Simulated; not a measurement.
# Ta2O5: Cl on a O site, part 2 of 3

Aim: put Cl on a O site into a supercell of Ta2O5 (P2/m host), relax it, and see where its spin, its levels and any extra charge sit.

DFT PBE, scalar-relativistic, plane waves, PAW. Earlier steps stand in the parts before.

**4. The neutral defect**

The input, input.yaml:

```yaml
crystal:
  lattice:
    - [2.022466, -3.862716, 6.528959]
    - [-5.66035, 3.862716, 6.528959]
    - [-7.682816, -7.725432, 1.0e-06]
  atoms:
    - { symbol: Ta, position: [0.5709056147, 0.2237960422, 0.8509345508], spin: 0.2 }
    - { symbol: Ta, position: [0.0602801389, 0.7350088382, 0.837537403] }
    - { symbol: Ta, position: [0.2971230189, 0.4992336903, 0.577231721], spin: 0.2 }
    - { symbol: Ta, position: [0.8125886312, 0.9868592522, 0.5874473414] }
    - { symbol: Ta, position: [0.0548849152, 0.7372864058, 0.3341112779] }
    - { symbol: Ta, position: [0.5598749788, 0.2353159052, 0.3365393529] }
    - { symbol: Ta, position: [0.8115959101, 0.978763863, 0.0909028784] }
    - { symbol: Ta, position: [0.307749479, 0.4835807495, 0.0868477316] }
    - { symbol: Ta, position: [0.1942571389, 0.0192635239, 0.9150814463] }
    - { symbol: Ta, position: [0.6936399996, 0.5192129541, 0.9126920703] }
    - { symbol: Ta, position: [0.9425892298, 0.2714886543, 0.6628607739] }
    - { symbol: Ta, position: [0.4452135777, 0.7703074955, 0.6629942527] }
    - { symbol: Ta, position: [0.6922956236, 0.5162783952, 0.4125410714] }
    - { symbol: Ta, position: [0.1942037379, 0.0179167282, 0.4122977253] }
    - { symbol: Ta, position: [0.4414452489, 0.7665737252, 0.1620327815] }
    - { symbol: Ta, position: [0.9424636407, 0.2668967629, 0.1622625718] }
    - { symbol: Cl, position: [0.4120329933, 0.2514227947, 0.6696881589], spin: 0.2 }
    - { symbol: O, position: [0.9475296959, 0.8460812263, 0.7007831745] }
    - { symbol: O, position: [0.1891319826, 0.6314858113, 0.4652996968] }
    - { symbol: O, position: [0.6915313382, 0.1243358187, 0.4665980096] }
    - { symbol: O, position: [0.9323204808, 0.8403501066, 0.2043042746] }
    - { symbol: O, position: [0.4436417569, 0.3461904093, 0.1997484036] }
    - { symbol: O, position: [0.6952106519, 0.1252912413, 0.9714913858] }
    - { symbol: O, position: [0.1895011545, 0.6220530344, 0.9662366993] }
    - { symbol: O, position: [0.0751540672, 0.1588142438, 0.7925327537] }
    - { symbol: O, position: [0.5681398891, 0.6517538614, 0.7922161691] }
    - { symbol: O, position: [0.8018917627, 0.3774031521, 0.5363939339] }
    - { symbol: O, position: [0.3139449221, 0.879122132, 0.5337790834] }
    - { symbol: O, position: [0.5708798801, 0.6571401684, 0.2930936157] }
    - { symbol: O, position: [0.0671637429, 0.1501173745, 0.29148876] }
    - { symbol: O, position: [0.3056039438, 0.8746059544, 0.0364696847] }
    - { symbol: O, position: [0.8119678802, 0.3784647048, 0.0324747528] }
    - { symbol: O, position: [0.4691861735, 0.3963473908, 0.9384345874], spin: 0.2 }
    - { symbol: O, position: [0.9738520402, 0.896401511, 0.9453671072] }
    - { symbol: O, position: [0.2463564852, 0.6235680108, 0.7133958163], spin: 0.2 }
    - { symbol: O, position: [0.7528814578, 0.1259477261, 0.7177576369], spin: 0.2 }
    - { symbol: O, position: [0.9756416481, 0.8973559786, 0.4438907902] }
    - { symbol: O, position: [0.4702804668, 0.4058529544, 0.4367693019], spin: 0.2 }
    - { symbol: O, position: [0.7406420922, 0.1281933978, 0.2112147708] }
    - { symbol: O, position: [0.2390086676, 0.6293870578, 0.211661383] }
    - { symbol: O, position: [0.2655848005, 0.8693832461, 0.7914882887] }
    - { symbol: O, position: [0.7526987695, 0.3670575846, 0.7912134115] }
    - { symbol: O, position: [0.0282557284, 0.1110406584, 0.5519135327] }
    - { symbol: O, position: [0.5206428724, 0.6017418866, 0.5566086863] }
    - { symbol: O, position: [0.7641347593, 0.368531168, 0.2906210419] }
    - { symbol: O, position: [0.2614506242, 0.8674555217, 0.2906726381] }
    - { symbol: O, position: [0.5241566736, 0.6044711468, 0.0525297832] }
    - { symbol: O, position: [0.0218900431, 0.1037266803, 0.0542460819] }
    - { symbol: O, position: [0.380923769, 0.1197597649, 0.9079908886], spin: 0.2 }
    - { symbol: O, position: [0.8806390552, 0.622719972, 0.8810366345] }
    - { symbol: O, position: [0.0922363306, 0.40999901, 0.6222426721], spin: 0.2 }
    - { symbol: O, position: [0.6231781708, 0.8832937641, 0.6216637018] }
    - { symbol: O, position: [0.8853862643, 0.6174112454, 0.3851497355] }
    - { symbol: O, position: [0.3812966759, 0.1224816913, 0.3806099139] }
    - { symbol: O, position: [0.6174695035, 0.8837084022, 0.1136134463] }
    - { symbol: O, position: [0.1188199472, 0.3817945988, 0.1207235946] }
magnetization:
  spin_polarized: true
basis:
  ecutwfc: 420
  fft_grid_basis: typed
kpoints:
  mp_grid: { grid: [2, 1, 1] }
hamiltonian:
  xc: pbe
  pseudopotentials: { kind: paw }
scf:
  occupations: { method: gaussian, width: 0.05 }
output:
  forces: true
  stress: false
  eigenvalues: true
  bader: true
  write_density: true
  volumetric_format: npy
  populations: true
```

Command:

```bash
dft run input.yaml --threads 8 --pin off --max-ram 16384MiB --backend cpu --events-out ev --progress --plain --runs-dir out
```

What it wrote:

```text
Warning: RAYON_NUM_THREADS=8 ignored (pool sized by the plan → 8); use --threads N
Engine: dft, aarch64-unknown-linux-gnu
Pseudopotentials: kind: paw
Pseudopotential: Ta, paw, valence charge 13, recommended cutoff 420 eV (normal), Ta.paw
Pseudopotential: Cl, paw, valence charge 7, recommended cutoff 420 eV (normal), Cl.paw
Pseudopotential: O, paw, valence charge 6, recommended cutoff 420 eV (normal), O.paw
Functional definition: PBE
  parameter kappa = 0.804
  parameter beta = 0.06672455060314922
  exchange = pbe_x(kappa = kappa, mu = beta*pi^2/3)
  correlation = pbe_c(beta = beta)
Crystal: 56 atoms, lattice volume = 775.028 Å³
Basis set: ecut = 420 eV, 15167 PW (Γ), exchange–correlation on 108×128×150 points (8 copies of the dense FFT grid, shifted against one another)
Bands: 282, of which v1, the nominal top of the filled ones, is band 225 counted from 1 (224 counted from 0)
Symmetry: 1 space group operations
Space group: P1 (ITA 1), of the structure as read, at distance tolerance 9.2e-5 Å
Magnetic group: BNS 1.1 (UNI 1), of the structure as read, at distance tolerance 9.2e-5 Å
k-points: 2
Non-local potential: Ta, projectors of the file, l = 0: 3, l = 1: 2, l = 2: 2, l = 3: 1
Non-local potential: Cl, projectors of the file, l = 0: 2, l = 1: 2, l = 2: 2
Non-local potential: O, projectors of the file, l = 0: 2, l = 1: 2, l = 2: 1
PAW form: soft (Blöchl's): semilocal exchange-correlation on the pseudo side does not see the compensation charge
PAW one-centre angular grid: Ta, 590 points (default); XC on 64 Gauss nodes
PAW one-centre angular grid: Cl, 110 points (default); XC on 64 Gauss nodes
PAW one-centre angular grid: O, 110 points (default); XC on 64 Gauss nodes
Initial density: superposition of atomic densities (chi_scale 0.1, normalization cell, long waves kept (reshape's long-wave potential 0.15 eV rms))
Starting moments: Σ|m| = 1.8 μB on 9 of 56 sites
Initial wavefunctions: pseudopotential atomic-orbital guess
Functional: x = pbe(κ = 0.804, μ = 0.2195149727645171), c = pbe(β = 0.06672455060314922)
SCF iter   1: F=—  HF=-182176.760393 eV  |F-HF|=—  |Δ(HF+E_count)|=         —  Δρ=3.55e-2 (↑3.55e-2 ↓3.51e-2)  dr2=3.69e1  dr2_m=1.98e-1  M=0.001 μB ∫|m|=0.197 μB  β_m=0.30  ethr=3.10e-3  ⟨swp⟩=6.0  Hψ=4165  notcnv=0  defer=91
Mixer restart at iter 1: flushing history
preconditioner: auto → Resta (q_TF=auto, 2.491 Å⁻¹)  ε∞=5.2  [insulator: Δε(μ)=0.213 eV  Ē_g=11.729 eV  σ=0.050 eV  W_gap=1.00  n_scr=206 (ndim 8)  ℏωp=23.9 eV  f_vac=0.074  D(μ)=0.18/eV (n_scr^D=0)  ε∞_Penn≈5.2]
spin=Collinear: Resta preconditioning applied to the charge; magnetization (m = ρ↑ − ρ↓) channel mixes plain (no charge-response kernel on spin).
SCF iter   2: F=—  HF=-182175.228809 eV  |F-HF|=—  |Δ(HF+E_count)|=    1.53e0  Δρ=2.18e-2 (↑2.08e-2 ↓2.18e-2)  dr2=1.19e1  dr2_m=1.04e-1  M=0.000 μB ∫|m|=0.152 μB  β_m=0.45  ethr=3.10e-3  ⟨swp⟩=2.0  Hψ=1792  notcnv=0  defer=203
[... 9 lines left out ...]
SCF iter  12: F=—  HF=-182184.378264 eV  |F-HF|=—  |Δ(HF+E_count)|=   2.22e-6  Δρ=5.64e-6 (↑5.64e-6 ↓5.64e-6)  dr2=1.30e-6  dr2_m=1.85e-11  M=0.000 μB ∫|m|=0.000 μB  β_m=0.84  ethr=2.50e-9  ⟨swp⟩=2.0  Hψ=1650  notcnv=0  defer=190
SCF iter  13: F=—  HF=-182184.378265 eV  |F-HF|=—  |Δ(HF+E_count)|=   9.73e-7  Δρ=3.74e-6 (↑3.74e-6 ↓3.74e-6)  dr2=4.61e-7  dr2_m=3.57e-12  M=0.000 μB ∫|m|=0.000 μB  β_m=0.79  ethr=2.89e-10  ⟨swp⟩=2.0  Hψ=1962  notcnv=0  defer=190
SCF iter  14: F=-182184.378265 eV  HF=-182184.378265 eV  |F-HF|=1.10e-8  |Δ(HF+E_count)|=   1.21e-7  Δρ=1.39e-6 (↑1.39e-6 ↓1.38e-6)  dr2=7.51e-8  dr2_m=1.99e-12  M=0.000 μB ∫|m|=0.000 μB  ethr=2.23e-11  ⟨swp⟩=11.0  Hψ=5394  notcnv=0
SCF 1 converged in 14 iterations: F = -182184.378265 eV  dr2 = 7.51e-8
WARN: the starting moments were not kept: the SCF closed with an absolute magnetisation of 3.6e-6 μB, where they sum to 1.8 μB in size (9 sites). That is at most 0.1 of that sum. Measured as dr2_m measures the in/out step, that magnetisation stands 3.9e-13 eV from none, at or under the dr2_threshold of 1.0e-7 eV: it is no larger than a step whose dr2_m would equal this threshold. The system may hold no moment; this SCF shows only that its start led to no more than that. To try another start: raise the starting moments (crystal.atoms[].spin, magnetization.per_species, magnetization.initial_magnetization, or on a non-collinear deck that types none of these the spinor_matrix: blocks that start its atoms; where the total moment is fixed, keep their sum and leave initial_magnetization as it is; typed ones take the place of any that the run laid by itself, positive ones on a crystal's lanthanoids without a Hubbard term where scf.initial_density.shell_occupations: [] is typed) or, if the notice of its spin-set hold's release reads "site moments contracting" or "site moments show no strong build", lengthen the hold (scf.mixing.spin_hold: { on: { confirm: 4 } }). Each may lead to a state that holds a moment. A second SCF, from the converged charge density, with the starting moments and any scf.initial_density.shell_occupations laid on it anew, would have followed, and was not run: the deck does not ask for one (magnetization.retry_lost_moments is false, the default). To let it run, set magnetization.retry_lost_moments: true and run the deck again, where that key's refused combinations let it; where memory then withholds it, that run's warning says so.
SCF converged after 14 iterations
Magnetization: 0.0000 μB (224.5000 up, 224.5000 down)
Absolute magnetization: 0.0000 μB (∫|ρ↑−ρ↓|, with the PAW one-centre terms)
Spin contamination: 0.0000 ħ² per cell (⟨S²⟩ above its minimum at these occupations)
Per-site moments (μB) at R_I (Å): [(-2.810832727999709e-8, 0.7440340208899152), (-2.9627466435364616e-8, 0.7872618284540904), (-3.075739702105196e-8, 0.743687785665042), (-3.231555588841079e-8, 0.7899135811115292), (-5.0493579409459985e-8, 0.7779723718151558), (-3.322490813426089e-8, 0.7860456359010625), (-4.8953508551457907e-8, 0.778426114751283), (-2.8841940845359344e-8, 0.784039601457172), (2.2946804083221517e-8, 0.7838808606337077), (2.752629683277685e-8, 0.7831872262429439), (1.7990125239918996e-8, 0.7871649284661006), (2.772306122016853e-8, 0.7842499509825916), (3.18751590427008e-8, 0.7946992877005437), (3.036831737503481e-8, 0.7861815162510115), (3.6901286843991304e-8, 0.7922998743479991), (3.1951942591905004e-8, 0.7852305689706978), (1.3388895056847392e-8, 1.0161296403328126), (7.605375004945613e-9, 0.7964727015129497), (-1.6822997310262696e-8, 0.743687785665042), (1.204565012330632e-8, 0.7992333123005224), (4.5592262386744616e-8, 0.7779723718151558), (1.1030292699558662e-8, 0.798893708106255), (-1.914163492751555e-8, 0.7440340208899152), (9.675847429309692e-9, 0.7962664028323181), (-5.5001926039688114e-8, 0.8053913309798345), (-2.0975675902585746e-8, 0.7959646053982139), (-4.308169315196149e-8, 0.7948547636047844), (-2.4258330272890865e-8, 0.7979378909370147), (-3.448152834484025e-8, 0.8017563954772399), (-1.8177808709259138e-8, 0.7975385189242117), (-3.5146348766373594e-8, 0.7929263883681001), (-2.3684539813457327e-8, 0.7982405381503079), (1.1231652097778648e-7, 0.804185971267308), (2.7365404992789424e-9, 0.8176456444799165), (1.1956274136506406e-7, 0.8045105704212967), (1.294519767993863e-7, 0.8219696759957733), (4.3420677801592295e-9, 0.8178929277171897), (1.3338256895542256e-7, 0.825574305008318), (-4.22302733573378e-9, 0.8178245212372893), (4.633815579270519e-9, 0.8219482515041904), (-2.3474059626884662e-8, 0.8184435924452791), (-3.960985067391404e-8, 0.8295163422910368), (-2.0844864329789792e-8, 0.8227105426292298), (-3.813246995515547e-8, 0.8338145469358698), (-1.8575219762660286e-8, 0.8181867037507515), (-1.8617570039292906e-8, 0.8223639364457791), (-1.493884438083045e-8, 0.816768514073342), (-2.1603406249985587e-8, 0.8178138572243092), (1.357988402436724e-7, 0.7838808606337077), (-2.8662036420564462e-9, 0.7831872262429439), (1.327953534730247e-7, 0.7871649284661006), (-3.6934773981466215e-9, 0.7842499509825916), (1.1837252591894366e-8, 0.7841540104823309), (1.9280007878422716e-9, 0.7860456359010625), (7.842956692688774e-9, 0.7835922767323444), (-1.6625058399315766e-9, 0.784039601457172)]
Free energy (F): -182184.378265 eV
Harris-Foulkes:  -182184.378265 eV  (|F-HF|=1.10e-8)
Internal energy: -182184.378050 eV  (E = F + TS)
E sigma→0 (E₀):  -182184.378157 eV
Entropy (-TS):   -0.000215 eV (-0.004 meV/atom)
Fermi energy:    9.789396 eV
--- Per-component energies (eV) ---
  E_band       = -4270.365821
  E_kinetic    = 12804.733020
  E_local      = -34593.858046  (includes V_loc(G=0)·N_el)
  E_nonlocal   = 2132.074927
  E_hartree    = 12811.198218
  E_xc         = -6458.249961
  E_vxc        = -7027.669143  (∫ρ·V_xc dr)
  E_paw        = -141180.257405  (= ΣΔE_a)
  E_vpaw       = -3208.148264  (= ΣTr[D̂ρ^β])
  E_aug_tail   = 0.097516  (compensation charges beyond the density's cutoff)
  E_ewald      = -27700.116319
  E_smearing   = -0.000215  (= −TS)
  E_closure    = 0.000000  (closes the sum)
  Σ components = -182184.378265   (vs F -182184.378265, Δ=0.00e0)
--- Forces (eV/Å), atoms counted from 1 ---
  atom   1  Ta     0.00077696    -0.00564351     0.01178340
  atom   2  Ta    -0.00670583    -0.00867756     0.00136941
  atom   3  Ta     0.00915252    -0.00240828     0.02993353
  atom   4  Ta     0.01729058     0.00643565    -0.01242190
  atom   5  Ta     0.01988892     0.01273162     0.01101453
  atom   6  Ta     0.00889879     0.01292990    -0.00461298
  atom   7  Ta     0.01819499    -0.01426436    -0.01111098
  atom   8  Ta    -0.01428217    -0.00388928     0.00763561
  atom   9  Ta    -0.00396013    -0.02609374    -0.01561340
  atom  10  Ta     0.00718366    -0.00644239    -0.00026357
  atom  11  Ta    -0.01627164     0.01731833     0.00073846
  atom  12  Ta     0.01570050     0.00607359    -0.01127827
  atom  13  Ta    -0.01340640     0.03632672     0.01877679
  atom  14  Ta     0.01429726     0.00195762    -0.00398296
  atom  15  Ta    -0.00277725    -0.02231555     0.00468025
  atom  16  Ta    -0.00361337     0.00015356     0.00737568
  atom  17  Cl     0.00232795     0.00520843     0.01823749
  atom  18  O      0.00063023     0.00897044    -0.00255990
  atom  19  O     -0.00478362    -0.01860796    -0.00434450
  atom  20  O     -0.00794059    -0.01470681    -0.00532184
  atom  21  O     -0.01382932     0.00275671    -0.00252217
  atom  22  O      0.00257350    -0.00791213    -0.00208924
  atom  23  O     -0.00294483     0.01976928    -0.00367094
  atom  24  O      0.00085841     0.01217555    -0.00061194
  atom  25  O      0.00238919     0.01668906     0.00084629
  atom  26  O     -0.00280071    -0.00323292     0.00558505
  atom  27  O      0.00480495    -0.03622588    -0.00111934
  atom  28  O     -0.00353763    -0.01027919     0.00137816
  atom  29  O      0.00220076    -0.01678905    -0.00539667
  atom  30  O     -0.00160333    -0.00034747    -0.00002144
  atom  31  O      0.00287441     0.03284826    -0.00545692
  atom  32  O     -0.00087321     0.01337385     0.00170052
  atom  33  O     -0.00061988    -0.00023767    -0.00175012
  atom  34  O     -0.00269651    -0.00005082    -0.00150908
  atom  35  O     -0.00610818     0.00154418    -0.00287017
  atom  36  O      0.00019001     0.00050022    -0.00641607
  atom  37  O     -0.00869689     0.00150222    -0.00258832
  atom  38  O      0.00052983    -0.00577980    -0.00627788
  atom  39  O     -0.00042258    -0.00427922     0.00103993
  atom  40  O     -0.00061784     0.00174649    -0.00521177
  atom  41  O      0.00534032     0.00045674    -0.00094344
  atom  42  O      0.00264614     0.00445420     0.00538619
  atom  43  O     -0.00098139    -0.00333750    -0.00227865
  atom  44  O     -0.00227746    -0.00048538     0.00175396
  atom  45  O     -0.00068053    -0.00016055    -0.00316796
  atom  46  O     -0.00896834    -0.00219236    -0.00062509
  atom  47  O      0.00721545     0.00060483    -0.00381957
  atom  48  O      0.00131927     0.00040357     0.00238974
  atom  49  O     -0.00098887     0.00738551     0.01059629
  atom  50  O     -0.00283008     0.00170045    -0.01304139
  atom  51  O     -0.00213334    -0.00435971    -0.03074240
  atom  52  O     -0.00161836    -0.00179407     0.02769112
  atom  53  O     -0.00256839    -0.00333557    -0.01981645
  atom  54  O     -0.00120663    -0.00021914     0.01906825
  atom  55  O     -0.00196771    -0.00254227     0.01291921
  atom  56  O     -0.00252635     0.00060081    -0.00848210
  max |Σ_I F_I| component: 4.53e-5 eV/Å
--- Band table (eV) ---
[... 4 lines left out ...]
--- Löwdin populations: 56 sites ---
  site symbol       q [e]    m [muB]
     0     Ta     11.3323    -0.0000
     1     Ta     11.2488    -0.0000
     2     Ta     11.3304    -0.0000
     3     Ta     11.2521    -0.0000
     4     Ta     11.2501    -0.0000
     5     Ta     11.2543    -0.0000
     6     Ta     11.2509    -0.0000
     7     Ta     11.2507    -0.0000
     8     Ta     11.2555     0.0000
     9     Ta     11.2532     0.0000
    10     Ta     11.2559     0.0000
    11     Ta     11.2562     0.0000
    12     Ta     11.2485     0.0000
    13     Ta     11.2518     0.0000
    14     Ta     11.2478     0.0000
    15     Ta     11.2494     0.0000
    16     Cl      7.2693     0.0000
    17      O      6.6667     0.0000
    18      O      6.5606    -0.0000
    19      O      6.6570     0.0000
    20      O      6.6194     0.0000
    21      O      6.6652     0.0000
    22      O      6.5624    -0.0000
    23      O      6.6511     0.0000
    24      O      6.6754    -0.0000
    25      O      6.6608    -0.0000
    26      O      6.6548    -0.0000
    27      O      6.6646    -0.0000
    28      O      6.6760    -0.0000
    29      O      6.6616    -0.0000
    30      O      6.6511    -0.0000
    31      O      6.6663    -0.0000
    32      O      6.6795     0.0000
    33      O      6.6802     0.0000
    34      O      6.6808     0.0000
    35      O      6.6923     0.0000
    36      O      6.6801     0.0000
    37      O      6.6915     0.0000
    38      O      6.6803    -0.0000
    39      O      6.6817     0.0000
    40      O      6.6835    -0.0000
    41      O      6.6845    -0.0000
    42      O      6.6812    -0.0000
    43      O      6.6920    -0.0000
    44      O      6.6736    -0.0000
    45      O      6.6848    -0.0000
    46      O      6.6761    -0.0000
    47      O      6.6757    -0.0000
    48      O      6.6184     0.0000
    49      O      6.6068    -0.0000
    50      O      6.6245     0.0000
    51      O      6.6120    -0.0000
    52      O      6.6206     0.0000
    53      O      6.6120     0.0000
    54      O      6.6172     0.0000
    55      O      6.6074    -0.0000
  spilling = 0.004483 (of n_electrons = 449.000000)
--- Bader charges: 56 sites ---
  site symbol  charge [e]  shift [e]    m [muB]
     0     Ta      2.8467     0.0065     0.0000
     1     Ta      2.9351     0.0065     0.0000
     2     Ta      2.8447     0.0064     0.0000
     3     Ta      2.9323     0.0063     0.0000
     4     Ta      2.9364     0.0072     0.0000
     5     Ta      2.9316     0.0064     0.0000
     6     Ta      2.9379     0.0072     0.0000
     7     Ta      2.9336     0.0065     0.0000
     8     Ta      2.9241     0.0064     0.0000
     9     Ta      2.9235     0.0066     0.0000
    10     Ta      2.9255     0.0063     0.0000
    11     Ta      2.9231     0.0065     0.0000
    12     Ta      2.9350     0.0064     0.0000
    13     Ta      2.9329     0.0065     0.0000
    14     Ta      2.9349     0.0065     0.0000
    15     Ta      2.9333     0.0066     0.0000
    16     Cl     -0.6302     0.0011     0.0000
    17      O     -1.1602     0.0029     0.0000
    18      O     -1.0917     0.0045     0.0000
    19      O     -1.1467     0.0028     0.0000
    20      O     -1.1455     0.0041     0.0000
    21      O     -1.1590     0.0029     0.0000
    22      O     -1.0933     0.0045     0.0000
    23      O     -1.1456     0.0030     0.0000
    24      O     -1.1613     0.0027     0.0000
    25      O     -1.1585     0.0030     0.0000
    26      O     -1.1512     0.0030     0.0000
    27      O     -1.1576     0.0029     0.0000
    28      O     -1.1665     0.0028     0.0000
    29      O     -1.1580     0.0029     0.0000
    30      O     -1.1473     0.0031     0.0000
    31      O     -1.1578     0.0029     0.0000
    32      O     -1.2222     0.0018     0.0000
    33      O     -1.2274     0.0019     0.0000
    34      O     -1.2249     0.0018     0.0000
    35      O     -1.2329     0.0017     0.0000
    36      O     -1.2286     0.0018     0.0000
    37      O     -1.2328     0.0016     0.0000
    38      O     -1.2277     0.0018     0.0000
    39      O     -1.2295     0.0018     0.0000
    40      O     -1.2337     0.0018     0.0000
    41      O     -1.2336     0.0018     0.0000
    42      O     -1.2321     0.0018     0.0000
    43      O     -1.2368     0.0016     0.0000
    44      O     -1.2296     0.0020     0.0000
    45      O     -1.2328     0.0018     0.0000
    46      O     -1.2312     0.0019     0.0000
    47      O     -1.2281     0.0020     0.0000
    48      O     -1.1487     0.0034     0.0000
    49      O     -1.1498     0.0038     0.0000
    50      O     -1.1519     0.0033     0.0000
    51      O     -1.1539     0.0037     0.0000
    52      O     -1.1543     0.0035     0.0000
    53      O     -1.1542     0.0038     0.0000
    54      O     -1.1529     0.0035     0.0000
    55      O     -1.1505     0.0038     0.0000
  estimated error of the sums over rays = 3.3e-4 e
```

Run time: 1.8 min. Hardware: 8 threads of Arm Neoverse V1, shared host; peak memory 3.5 GiB.

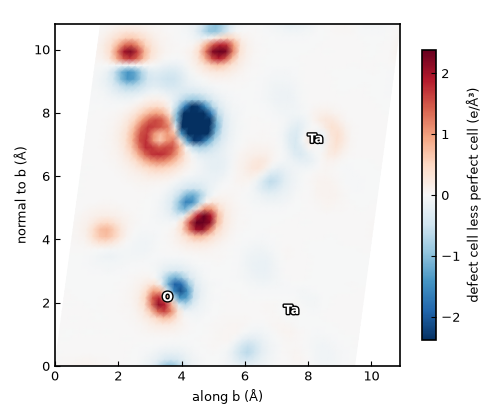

Density of the defect cell less that of the perfect one in a lattice plane of the grid's cell (edges 9.47 and 10.90 Å, at 0.441 of the third edge), which holds Ta and O; moved atoms show as pairs of gain and loss.

[end of part 2 of 3]
